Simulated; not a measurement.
Consider CaH2SO (model structure).

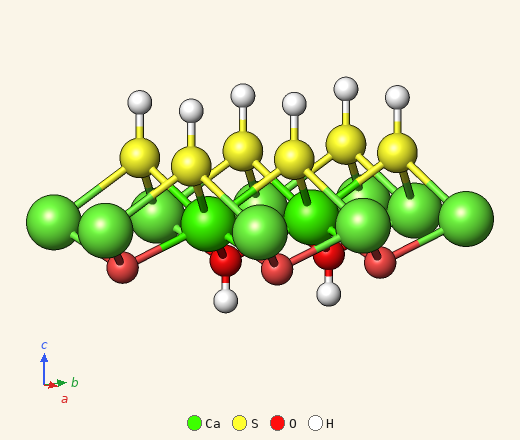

The structure (calcium green, sulfur yellow, oxygen red, hydrogen white). 1×2×1 cells are drawn. Some periodic images of atoms are drawn too.

The cell holds 5 atoms: 1 Ca, 1 S, 1 O and 2 H. Its edges and angles: a = 3.811 Å, b = 3.811 Å, c = 33.016 Å, α = 90.0°, β = 90.0°, γ = 120.0°. The O of the upper face replaced by S in a single layer of CaH2O2. Vacuum lies along c.

```xyz
5
Lattice="3.8111 0.0000 0.0000 -1.9056 3.3005 0.0000 0.0000 0.0000 33.0160" Properties=species:S:1:pos:R:3
Ca    1.9056    1.1002    9.8270
S     0.0000    0.0000   11.3505
O     0.0000    2.2004    8.8106
H     0.0000    0.0000   12.6938
H     0.0000    2.2004    7.8399
```

Level of theory: DFT, PBE, plane-wave PAW, default files, scalar-relativistic, independent-particle optical response without local fields. Settings: response mesh 12×12×1, line width 0.1 eV, cutoff 420 eV, fixed occupations, geometry relaxed. Values taken over the cell's volume include its vacuum. The atoms keep their fractional positions in the strained cell; they aren't relaxed. Excitons and phonon-assisted transitions are missing, and so are local fields; PBE gaps are as a rule too small, which pulls the onset down and the polarisability up.

Question: What does the calculation give for the Im polarisability per area against photon energy?

Light drives vertical transitions, so the absorption sets in only above the least direct gap, 1.62 eV, apart from the broadening. The most distinct maxima of the Im polarisability per area, E ∥ x or y lie at 4.35, 5.55, 7.50, 9.35 and 11.45 eV, the highest at 7.5 eV. It passes 3 % of its top at 1.6 eV.

The Im polarisability per area, E ∥ x or y has structure finer than the step of the table below, so its rows give means over 0.5 eV, whole bins alone (the curve runs from 0 to 12 eV). Peaks (eV: height): 4.35: 1.58, 5.55: 1.69, 7.50: 2.05, 9.35: 1.95, 11.45: 1.97.

Im polarisability per area, E ∥ x or y against photon energy; means over each step:

```
photon energy (eV)  Im polarisability per area, E ∥ x or y (Å)
               1.0                                           0
               1.5                                      0.0630
               2.0                                       0.112
               2.5                                      0.0413
               3.0                                      0.0331
               3.5                                      0.0491
               4.0                                       0.276
               4.5                                        1.28
               5.0                                        1.23
               5.5                                        1.49
               6.0                                        1.19
               6.5                                        1.01
               7.0                                        1.15
               7.5                                        1.79
               8.0                                        1.27
               8.5                                        1.16
               9.0                                        1.43
               9.5                                        1.77
              10.0                                        1.50
              10.5                                        1.08
              11.0                                       0.886
              11.5                                        1.56
```

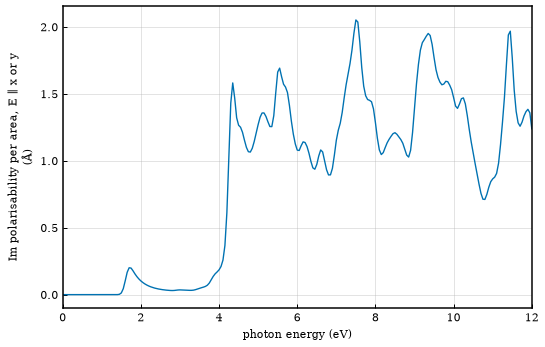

Im polarisability per area, E ∥ x or y, plotted against photon energy.

Measured cost: 17 s on 4 threads of AMD EPYC 9R45 (Zen 5), shared host (SCF and optical response, PBE, CaH2SO, 5 atoms, k-mesh 8×8×1, cutoff 420 eV, dense mesh 12×12×1).

[Logs are printed without paths, hosts, clocks, repeated set-up lines and the standing remarks that a program may print on its own settings, such as how far it seeks lower states.]

[Hosts, paths, dates, database ids (printed as entryN), source tags and the programs' standing remarks are cut or masked in the printed files.]
